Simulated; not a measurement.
# GdLuN2: a trial structure relaxed, part 2 of 4

Where does this trial cell of GdLuN2 go when cell and atoms are let free?

DFT PBE, scalar-relativistic, plane waves, PAW.

### 3 A loose first relaxation

File input.yaml:

```yaml
crystal:
  lattice:
    - [3.07864909, 0.0, 0.0]
    - [-1.53932454, 2.66618832, 0.0]
    - [0.0, 0.0, 8.19896419]
  atoms:
    - { symbol: Gd, position: [0.0, 0.0, 0.5], spin: 7.0 }
    - { symbol: Lu, position: [0.66666667, 0.33333333, 0.0] }
    - { symbol: "N", position: [0.66666667, 0.33333333, 0.67589176] }
    - { symbol: "N", position: [0.66666667, 0.33333333, 0.32410824] }
basis:
  ecutwfc: 420
kpoints:
  mp_grid: { grid: [6, 6, 2] }
hamiltonian:
  xc: pbe
scf:
  occupations: { method: gaussian, width: 0.1 }
  lower_state_search: "off"
output:
  forces: true
  stress: true
  eigenvalues: true
  populations: true
magnetization:
  spin_polarized: true
relax:
  adjacent_minimum: "off"
  f_tol: 0.04
  max_steps: 70
  cell: { stress_tol: 0.4 }
```

Command:

```sh
dft run input.yaml --threads 1 --pin off --max-ram 2560MiB --backend cpu --events-out ev --progress --plain --runs-dir out
```

The program printed:

```text
Warning: RAYON_NUM_THREADS=1 ignored (pool sized by the plan → 1); use --threads N
Gd: projections on atomic orbitals take those of the free atom [Kr 4d10] 4f7 5s2 5p6 5d1 6s2, of charge +0.00 (hamiltonian.pseudopotentials.projection_atoms); the dataset's partial waves leave at most 2.5e-4 of an orbital's norm unspanned inside its sphere
Lu: projections on atomic orbitals take those of the free atom [Kr 4d10] 4f14 5s2 5p6 5d1 6s2, of charge +0.00 (hamiltonian.pseudopotentials.projection_atoms); the dataset's partial waves leave at most 5.1e-5 of an orbital's norm unspanned inside its sphere
Engine: dft, aarch64-unknown-linux-gnu
Pseudopotentials: kind: paw
Pseudopotential: Gd, paw, valence charge 18, recommended cutoff 420 eV (normal), Gd.paw
Pseudopotential: Lu, paw, valence charge 25, recommended cutoff 420 eV (normal), Lu.paw
Pseudopotential: N, paw, valence charge 5, recommended cutoff 420 eV (normal), N.paw
Functional definition: PBE
  parameter kappa = 0.804
  parameter beta = 0.06672455060314922
  exchange = pbe_x(kappa = kappa, mu = beta*pi^2/3)
  correlation = pbe_c(beta = beta)
Crystal: 4 atoms, lattice volume = 67.299 Å³
Basis set: ecut = 420 eV, 1335 PW (Γ), exchange–correlation on 48×48×120 points (8 copies of the dense FFT grid, shifted against one another)
Bands: 36, of which v1, the nominal top of the filled ones, is band 27 counted from 1 (26 counted from 0)
Symmetry: 12 space group operations
Space group: P-6m2 (ITA 187), of the structure as read, at distance tolerance 4.1e-5 Å
Magnetic group: BNS 187.209 (UNI 1439), of the structure as read, at distance tolerance 4.1e-5 Å
k-points: 14 of 72 (time reversal used)
Non-local potential: Gd, projectors of the file, l = 0: 3, l = 1: 2, l = 2: 2, l = 3: 3
Non-local potential: Lu, projectors of the file, l = 0: 3, l = 1: 2, l = 2: 2, l = 3: 3
Non-local potential: N, projectors of the file, l = 0: 2, l = 1: 2, l = 2: 1
PAW form: soft (Blöchl's): semilocal exchange-correlation on the pseudo side does not see the compensation charge
PAW one-centre angular grid: Gd, 590 points (default); XC on 64 Gauss nodes
PAW one-centre angular grid: Lu, 590 points (default); XC on 64 Gauss nodes
PAW one-centre angular grid: N, 110 points (default); XC on 64 Gauss nodes
Initial density: superposition of atomic densities (chi_scale 0.1, normalization cell, long waves kept (reshape's long-wave potential 0.77 eV rms))
Starting moments: Σ|m| = 7 μB on 1 of 4 sites
Initial wavefunctions: pseudopotential atomic-orbital guess
Functional: x = pbe(κ = 0.804, μ = 0.2195149727645171), c = pbe(β = 0.06672455060314922)
SCF iter   1: F=—  HF=-24829.521763 eV  |F-HF|=—  |Δ(HF+E_count)|=         —  Δρ=1.94e-1 (↑1.36e-1 ↓1.94e-1)  dr2=2.49e1  dr2_m=1.55e1  M=6.684 μB ∫|m|=6.980 μB  β_m=1.00  ethr=3.10e-3  ⟨swp⟩=5.8  Hψ=4609  notcnv=0
preconditioner: auto → Kerker (q_TF=auto, 2.622 Å⁻¹)  [metal: Δε(μ)=0.012 eV  Ē_g=11.848 eV  σ=0.100 eV  W_gap=0.07  n_scr=24 (ndim 8)  ℏωp=31.7 eV  f_vac=0.000  D(μ)=6.47/eV (n_scr^D=82)]
spin=Collinear: Kerker preconditioning applied to the charge; magnetization (m = ρ↑ − ρ↓) channel mixes plain (no charge-response kernel on spin).
SCF iter   2: F=—  HF=-24826.055768 eV  |F-HF|=—  |Δ(HF+E_count)|=    3.47e0  Δρ=3.64e-2 (↑3.64e-2 ↓2.29e-2)  dr2=2.94e0  dr2_m=2.00e-1  M=5.755 μB ∫|m|=7.134 μB  β_m=0.30  ethr=3.10e-3  ⟨swp⟩=3.8  Hψ=2470  notcnv=0  defer=47
SCF iter   3: F=—  HF=-24828.768757 eV  |F-HF|=—  |Δ(HF+E_count)|=    2.71e0  Δρ=4.26e-2 (↑2.25e-2 ↓4.26e-2)  dr2=2.85e0  dr2_m=1.89e-1  M=5.639 μB ∫|m|=7.430 μB  β_m=1.00  ethr=3.10e-3  ⟨swp⟩=3.5  Hψ=2431  notcnv=0  defer=44
SCF iter   4: F=—  HF=-24829.707262 eV  |F-HF|=—  |Δ(HF+E_count)|=   9.39e-1  Δρ=2.27e-2 (↑1.67e-2 ↓2.27e-2)  dr2=8.59e-1  dr2_m=1.55e-1  M=5.214 μB ∫|m|=8.017 μB  β_m=1.00  ethr=3.10e-3  ⟨swp⟩=2.9  Hψ=1862  notcnv=0  defer=42
SCF iter   5: F=—  HF=-24830.114540 eV  |F-HF|=—  |Δ(HF+E_count)|=   4.07e-1  Δρ=8.71e-3 (↑8.71e-3 ↓7.97e-3)  dr2=1.37e-1  dr2_m=2.48e-2  M=5.112 μB ∫|m|=8.271 μB  β_m=1.00  ethr=1.62e-3  ⟨swp⟩=3.4  Hψ=2133  notcnv=0  defer=47
SCF iter   6: F=—  HF=-24830.499724 eV  |F-HF|=—  |Δ(HF+E_count)|=   3.85e-1  Δρ=5.38e-3 (↑5.38e-3 ↓4.46e-3)  dr2=8.53e-2  dr2_m=4.72e-3  M=5.111 μB ∫|m|=8.372 μB  β_m=1.00  ethr=2.59e-4  ⟨swp⟩=2.5  Hψ=2098  notcnv=0  defer=46
SCF iter   7: F=—  HF=-24830.718073 eV  |F-HF|=—  |Δ(HF+E_count)|=   2.18e-1  Δρ=5.74e-3 (↑5.74e-3 ↓3.04e-3)  dr2=1.50e-1  dr2_m=2.49e-3  M=5.250 μB ∫|m|=8.333 μB  β_m=0.30  ethr=1.61e-4  ⟨swp⟩=2.5  Hψ=2025  notcnv=0  defer=46
Mixer restart at iter 7: flushing history
spin-set hold released at iteration 7 (site moments contracting): the magnetisation degrees of freedom join the quasi-Newton model from the next iteration; the mixer history was flushed
SCF iter   8: F=—  HF=-24830.834851 eV  |F-HF|=—  |Δ(HF+E_count)|=   1.17e-1  Δρ=1.52e-3 (↑1.52e-3 ↓1.31e-3)  dr2=5.76e-3  dr2_m=3.45e-4  M=5.154 μB ∫|m|=8.401 μB  β_m=0.62  ethr=1.61e-4  ⟨swp⟩=1.9  Hψ=1372  notcnv=0  defer=45
SCF iter   9: F=—  HF=-24830.967093 eV  |F-HF|=—  |Δ(HF+E_count)|=   1.32e-1  Δρ=3.55e-3 (↑3.55e-3 ↓3.23e-3)  dr2=4.80e-2  dr2_m=8.00e-4  M=5.161 μB ∫|m|=8.453 μB  β_m=0.61  ethr=1.09e-5  ⟨swp⟩=3.0  Hψ=2381  notcnv=0  defer=45
SCF iter  10: F=—  HF=-24830.965448 eV  |F-HF|=—  |Δ(HF+E_count)|=   1.64e-3  Δρ=8.88e-4 (↑8.88e-4 ↓3.32e-4)  dr2=6.91e-4  dr2_m=1.24e-4  M=5.121 μB ∫|m|=8.487 μB  β_m=0.61  ethr=1.09e-5  ⟨swp⟩=2.1  Hψ=1671  notcnv=0  defer=45
SCF iter  11: F=—  HF=-24830.965368 eV  |F-HF|=—  |Δ(HF+E_count)|=   8.03e-5  Δρ=8.16e-4 (↑8.16e-4 ↓7.33e-4)  dr2=1.85e-3  dr2_m=4.77e-5  M=5.121 μB ∫|m|=8.490 μB  β_m=0.51  ethr=1.30e-6  ⟨swp⟩=2.6  Hψ=1967  notcnv=0  defer=45
SCF iter  12: F=—  HF=-24830.965146 eV  |F-HF|=—  |Δ(HF+E_count)|=   2.22e-4  Δρ=3.74e-4 (↑3.74e-4 ↓3.55e-4)  dr2=4.91e-4  dr2_m=2.10e-5  M=5.122 μB ∫|m|=8.491 μB  β_m=0.70  ethr=1.30e-6  ⟨swp⟩=1.7  Hψ=1237  notcnv=0  defer=45
SCF iter  13: F=—  HF=-24830.965114 eV  |F-HF|=—  |Δ(HF+E_count)|=   3.16e-5  Δρ=1.37e-4 (↑1.37e-4 ↓8.87e-5)  dr2=7.96e-5  dr2_m=4.65e-6  M=5.123 μB ∫|m|=8.493 μB  β_m=0.65  ethr=9.26e-7  ⟨swp⟩=2.3  Hψ=1656  notcnv=0  defer=45
SCF iter  14: F=—  HF=-24830.965171 eV  |F-HF|=—  |Δ(HF+E_count)|=   5.69e-5  Δρ=8.99e-5 (↑8.99e-5 ↓4.46e-5)  dr2=4.23e-5  dr2_m=1.54e-6  M=5.123 μB ∫|m|=8.493 μB  β_m=0.58  ethr=1.50e-7  ⟨swp⟩=2.1  Hψ=1361  notcnv=0  defer=45
SCF iter  15: F=—  HF=-24830.965168 eV  |F-HF|=—  |Δ(HF+E_count)|=   3.02e-6  Δρ=2.29e-5 (↑2.29e-5 ↓1.93e-5)  dr2=3.11e-6  dr2_m=6.21e-8  M=5.124 μB ∫|m|=8.493 μB  β_m=0.70  ethr=7.98e-8  ⟨swp⟩=2.0  Hψ=1324  notcnv=0  defer=45
SCF iter  16: F=—  HF=-24830.965168 eV  |F-HF|=—  |Δ(HF+E_count)|=   1.53e-7  Δρ=1.05e-5 (↑1.05e-5 ↓8.23e-6)  dr2=1.33e-7  dr2_m=3.01e-8  M=5.124 μB ∫|m|=8.494 μB  β_m=0.85  ethr=5.87e-9  ⟨swp⟩=2.0  Hψ=1659  notcnv=0  defer=45
iter 17 did not close the SCF: its close was put off until two iterations running show no level that it waits for move by more than its bar (scf_convergence_deferred on its scf_iter line)
SCF iter  17: F=-24830.965168 eV  HF=-24830.965168 eV  |F-HF|=8.26e-8  |Δ(HF+E_count)|=   1.31e-7  Δρ=5.75e-6 (↑5.75e-6 ↓4.75e-6)  dr2=9.29e-8  dr2_m=5.43e-9  M=5.124 μB ∫|m|=8.494 μB  β_m=0.87  ethr=1.89e-10  ⟨swp⟩=14.5  Hψ=6449  notcnv=0
iter 18 did not close the SCF: its close was put off until two iterations running show no level that it waits for move by more than its bar (scf_convergence_deferred on its scf_iter line)
SCF iter  18: F=-24830.965168 eV  HF=-24830.965168 eV  |F-HF|=6.51e-9  |Δ(HF+E_count)|=   1.12e-8  Δρ=2.50e-6 (↑2.50e-6 ↓9.35e-7)  dr2=1.00e-8  dr2_m=1.14e-9  M=5.124 μB ∫|m|=8.494 μB  β_m=0.91  ethr=1.75e-10  ⟨swp⟩=4.0  Hψ=4454  notcnv=0
SCF iter  19: F=-24830.965168 eV  HF=-24830.965168 eV  |F-HF|=2.81e-9  |Δ(HF+E_count)|=   2.39e-9  Δρ=1.08e-6 (↑1.06e-6 ↓1.08e-6)  dr2=2.71e-9  dr2_m=5.35e-11  M=5.124 μB ∫|m|=8.494 μB  ethr=1.89e-11  ⟨swp⟩=3.0  Hψ=3680  notcnv=0
SCF 1 converged in 19 iterations: F = -24830.965168 eV  dr2 = 2.71e-9
relax step   1: F+E_penalty+E_count = -24830.96516818 eV  Δ(F+E_penalty+E_count) = +0.000e0 eV  max|allowed force component| = 1.472e0 eV/Å  Δτ_max = 0.0000 Å  P = +10.235 GPa  Ω = 67.299 Å³  (19 SCF iters, dr2 threshold 1.00e-7 eV, accepted)
[... from here on, the SCF cycles and remarks between the steps are left out ...]
relax step   2: F+E_penalty+E_count = -24832.51712941 eV  Δ(F+E_penalty+E_count) = -1.552e0 eV  max|allowed force component| = 1.263e0 eV/Å  Δτ_max = 0.0593 Å  P = +2.347 GPa  Ω = 69.716 Å³  energy of the carried Pulay correction = -4.454e-3 eV  (14 SCF iters, dr2 threshold 4.00e-7 eV, accepted)
relax step   3: F+E_penalty+E_count = -24833.55991574 eV  Δ(F+E_penalty+E_count) = -1.043e0 eV  max|allowed force component| = 6.967e-1 eV/Å  Δτ_max = 0.0730 Å  P = +2.037 GPa  Ω = 68.872 Å³  energy of the carried Pulay correction = -2.917e-3 eV  (11 SCF iters, dr2 threshold 4.00e-7 eV, accepted)
relax step   4: F+E_penalty+E_count = -24834.38627804 eV  Δ(F+E_penalty+E_count) = -8.264e-1 eV  max|allowed force component| = 1.015e0 eV/Å  Δτ_max = 0.0659 Å  P = -1.610 GPa  Ω = 71.962 Å³  energy of the carried Pulay correction = -8.454e-3 eV  (11 SCF iters, dr2 threshold 4.00e-7 eV, accepted)
relax step   5: F+E_penalty+E_count = -24834.94003959 eV  Δ(F+E_penalty+E_count) = -5.538e-1 eV  max|allowed force component| = 6.230e-2 eV/Å  Δτ_max = 0.0455 Å  P = +3.296 GPa  Ω = 69.992 Å³  energy of the carried Pulay correction = -4.953e-3 eV  (10 SCF iters, dr2 threshold 4.00e-7 eV, accepted)
relax step   6: F+E_penalty+E_count = -24835.00188573 eV  Δ(F+E_penalty+E_count) = -6.185e-2 eV  max|allowed force component| = 4.642e-1 eV/Å  Δτ_max = 0.0914 Å  P = +0.181 GPa  Ω = 73.207 Å³  energy of the carried Pulay correction = -1.062e-2 eV  (10 SCF iters, dr2 threshold 4.00e-7 eV, accepted)
relax step   7: F+E_penalty+E_count = -24835.04121530 eV  Δ(F+E_penalty+E_count) = -3.933e-2 eV  max|allowed force component| = 4.059e-1 eV/Å  Δτ_max = 0.0777 Å  P = -1.165 GPa  Ω = 73.629 Å³  energy of the carried Pulay correction = -1.134e-2 eV  (12 SCF iters, dr2 threshold 4.00e-7 eV, accepted)
relax step   8: F+E_penalty+E_count = -24835.05220108 eV  Δ(F+E_penalty+E_count) = -1.099e-2 eV  max|allowed force component| = 1.281e-1 eV/Å  Δτ_max = 0.0298 Å  P = +0.231 GPa  Ω = 72.678 Å³  energy of the carried Pulay correction = -9.705e-3 eV  (7 SCF iters, dr2 threshold 4.00e-7 eV, accepted)
relax step   9: F+E_penalty+E_count = -24835.05289637 eV  Δ(F+E_penalty+E_count) = -6.953e-4 eV  max|allowed force component| = 3.616e-3 eV/Å  Δτ_max = 0.0058 Å  P = -0.018 GPa  Ω = 72.877 Å³  energy of the carried Pulay correction = -1.005e-2 eV  (6 SCF iters, dr2 threshold 4.00e-7 eV, accepted)
relax step  10: F+E_penalty+E_count = -24835.23894402 eV  Δ(F+E_penalty+E_count) = -1.860e-1 eV  max|allowed force component| = 2.196e-3 eV/Å  Δτ_max = 0.0000 Å  P = +2.706 GPa  Ω = 72.877 Å³  stress off target by 4.02e0 GPa  SCF on the basis re-selected at this cell (its energy is not comparable with the rows above)  (10 SCF iters)
relax step  11: F+E_penalty+E_count = -24835.27038153 eV  Δ(F+E_penalty+E_count) = -3.144e-2 eV  max|allowed force component| = 9.175e-4 eV/Å  Δτ_max = 0.0117 Å  P = +0.636 GPa  Ω = 74.958 Å³  energy of the carried Pulay correction = -3.985e-3 eV  (9 SCF iters, dr2 threshold 4.00e-7 eV, accepted)
relax step  12: F+E_penalty+E_count = -24835.27076368 eV  Δ(F+E_penalty+E_count) = -3.821e-4 eV  max|allowed force component| = 3.472e-3 eV/Å  Δτ_max = 0.0043 Å  P = -0.121 GPa  Ω = 75.784 Å³  energy of the carried Pulay correction = -5.799e-3 eV  (7 SCF iters, dr2 threshold 4.00e-7 eV, accepted)
relax step  13: F+E_penalty+E_count = -24835.27740961 eV  Δ(F+E_penalty+E_count) = -6.646e-3 eV  max|allowed force component| = 3.335e-3 eV/Å  Δτ_max = 0.0000 Å  P = -0.092 GPa  Ω = 75.784 Å³  stress off target by 1.09e-1 GPa  SCF on the basis re-selected at this cell (its energy is not comparable with the rows above)  (7 SCF iters)
basis re-selected at this cell: Δ(F+E_penalty+E_count) = -6.646e-3 eV, ΔP = +0.029 GPa vs the last step (what re-selecting the basis moved, of the pressure what is left beyond the Pulay correction that the steps carried, after the strain that the cell walked since its last selection, with what the two solves' SCF thresholds leave and, on support functions, any second-order correction that the steps lacked; it is no measure of the basis error at this ecutwfc). This SCF's stress stands 1.09e-1 GPa from its target on what of the cell is left free (relax.cell.stress_tol is 4.00e-1 GPa) and its largest allowed force component is 3.34e-3 eV/Å (relax.f_tol is 4.00e-2 eV/Å): within both
SCF converged after 7 iterations
Magnetization: 6.8450 μB (29.9225 up, 23.0775 down)
Absolute magnetization: 7.1667 μB (∫|ρ↑−ρ↓|, with the PAW one-centre terms)
Spin contamination: 0.1571 ħ² per cell (⟨S²⟩ above its minimum at these occupations)
Per-site moments (μB) at R_I (Å): [(6.82363311302516, 1.002403033471115), (-0.00928450930415208, 0.8485906872912277), (-0.033982906265674656, 0.8485906872912277), (-0.03398290626567481, 0.8485906872912286)]
Free energy (F): -24835.277410 eV
Harris-Foulkes:  -24835.277410 eV  (|F-HF|=1.70e-9)
Internal energy: -24835.270358 eV  (E = F + TS)
E sigma→0 (E₀):  -24835.273884 eV
Entropy (-TS):   -0.007052 eV (-1.763 meV/atom)
Fermi energy:    11.028517 eV
--- Per-component energies (eV) ---
  E_band       = -31.127749
  E_kinetic    = 1081.620594
  E_local      = -9662.740931  (includes V_loc(G=0)·N_el)
  E_nonlocal   = 954.561994
  E_hartree    = 4024.043429
  E_xc         = -572.974250
  E_vxc        = -665.580768  (∫ρ·V_xc dr)
  E_paw        = -14075.755201  (= ΣΔE_a)
  E_vpaw       = 212.923895  (= ΣTr[D̂ρ^β])
  E_aug_tail   = 0.000229  (compensation charges beyond the density's cutoff)
  E_ewald      = -6584.026222
  E_smearing   = -0.007052  (= −TS)
  E_closure    = -0.000000  (closes the sum)
  Σ components = -24835.277410   (vs F -24835.277410, Δ=0.00e0)
--- Forces (eV/Å), atoms counted from 1 ---
  atom   1  Gd     0.00000000     0.00000000     0.00000000
  atom   2  Lu     0.00000000     0.00000000     0.00000000
  atom   3  N      0.00000000     0.00000000    -0.00333538
  atom   4  N      0.00000000     0.00000000     0.00333538
  max |Σ_I F_I| component: 1.43e-16 eV/Å
--- Stress (GPa, compression-positive) ---
       -0.108651      -0.000000       0.000000
       -0.000000      -0.108651       0.000000
        0.000000       0.000000      -0.059133
  P = ⅓ Tr σ = -0.0921 GPa (-0.921 kbar)
--- Band table (eV; the first three rows and the last of 28) ---
  k-point 0 ↑: bands = ["-44.2065", "-32.3182", "-14.9754", "-14.9754", "-14.9279", "-9.8955", "-9.5658", "-9.5658", "-2.3173", "0.1907", "6.4286", "6.8216", "6.8897", "6.9803", "6.9803", "6.9946", "6.9946", "7.0119", "7.9355", "7.9355", "8.1530", "8.1675", "8.1675", "8.2046", "8.2301", "8.7910", "9.3526", "9.3526", "10.1955", "10.1955", "12.5243", "14.1867", "14.1867", "15.5844", "16.3451", "16.4480"]
[... 3 lines left out ...]
--- Relaxed structure (11 steps of the walk, 11 accepted, 2 SCFs on fresh bases) ---
  F+E_penalty+E_count = -24835.27740961 eV   max|allowed force component| = 3.335e-3 eV/Å   (the final SCF, on the basis selected at the relaxed cell)
  cell:  # Å, volume = 75.7844 Å³
    - [3.672100744017585, -3.443211973393001e-9, 0.0]
    - [-1.836050369026883, 3.180132531296572, 0.0]
    - [0.0, 0.0, 6.489631215579584]
  atoms:
    - { symbol: Gd, position: [2.0816681711721685e-17, -5.551115123125784e-17, 0.5] }
    - { symbol: Lu, position: [0.6666666666666669, 0.33333333333333337, 2.115783696302261e-19] }
    - { symbol: N, position: [0.6666666666666669, 0.33333333333333337, 0.6830036289258226] }
    - { symbol: N, position: [0.6666666666666669, 0.33333333333333337, 0.3169963710741777] }
--- Löwdin populations: 4 sites ---
  site symbol       q [e]    m [muB]
     0     Gd     17.2100     6.9957
     1     Lu     24.5430    -0.0812
     2      N      5.5713    -0.0347
     3      N      5.5713    -0.0347
  spilling = 0.001968 (of n_electrons = 53.000000)
```

Run time: 2.3 min. Hardware: 1 thread of Arm Neoverse V2, shared host; peak memory 0.38 GiB.

The steps of the relaxation:

| step | energy from step 1 (eV/cell) | largest force component (eV/Å) | pressure (GPa) | volume (Å³) |
| --- | --- | --- | --- | --- |
| 1 | 0.0000 | 1.4719 | 10.24 | 67.30 |
| 2 | -1.5520 | 1.2628 | 2.35 | 69.72 |
| 3 | -2.5947 | 0.6967 | 2.04 | 68.87 |
| 4 | -3.4211 | 1.0152 | -1.61 | 71.96 |
| 5 | -3.9749 | 0.0623 | 3.30 | 69.99 |
| 6 | -4.0367 | 0.4642 | 0.18 | 73.21 |
| 7 | -4.0760 | 0.4059 | -1.16 | 73.63 |
| 8 | -4.0870 | 0.1281 | 0.23 | 72.68 |
| 9 | -4.0877 | 0.0036 | -0.02 | 72.88 |
| 10 | -4.2738 | 0.0022 | 2.71 | 72.88 |
| 11 | -4.3052 | 0.0009 | 0.64 | 74.96 |
| 12 | -4.3056 | 0.0035 | -0.12 | 75.78 |
| 13 | -4.3122 | 0.0033 | -0.09 | 75.78 |

Step 1 is the start. Steps 10, 13 each repeat the geometry before them on a plane-wave basis chosen anew, so the energy can jump there without any move.

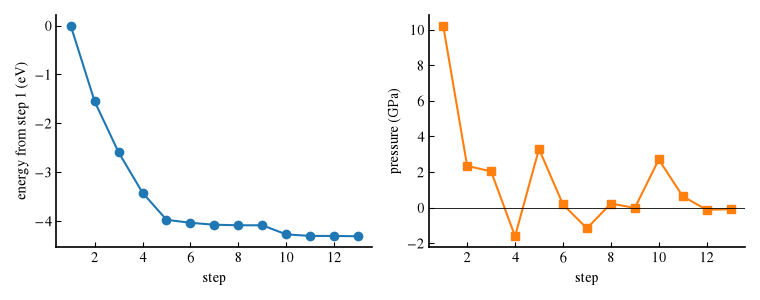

Energy and pressure along the relaxation.

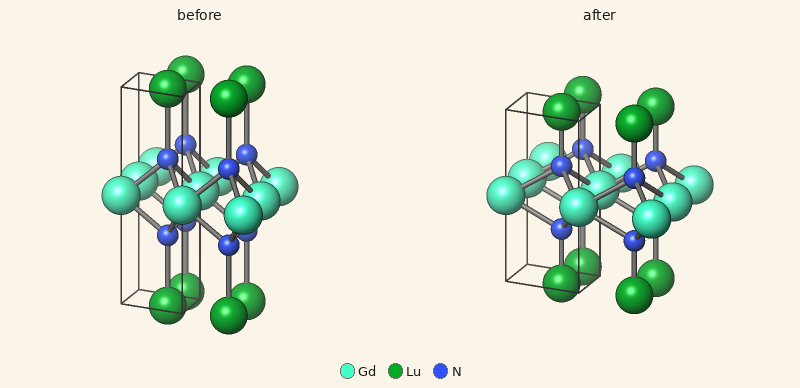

Before and after, at one scale.

|  | before | after | change |
| --- | --- | --- | --- |
| a (Å) | 3.079 | 3.672 | +19.3 % |
| b (Å) | 3.079 | 3.672 | +19.3 % |
| c (Å) | 8.199 | 6.490 | -20.8 % |
| volume (Å³/atom) | 16.82 | 18.95 | +12.6 % |
| shortest distance (Å) | 2.289 | 2.057 | -10.1 % |
| space group (0.01 Å) | P-6m2 | P-6m2 | same |

Forces and stress were held to the start's 12 operations: a distortion of lower symmetry was not tested.

Site by site:

| atom | moment in the atom's sphere (μB) | Löwdin electrons |
| --- | --- | --- |
| Gd1 | 6.82 | 17.21 |
| Lu2 | -0.01 | 24.54 |
| N3 | -0.03 | 5.57 |
| N4 | -0.03 | 5.57 |

(Continued in part 3 of 4.)
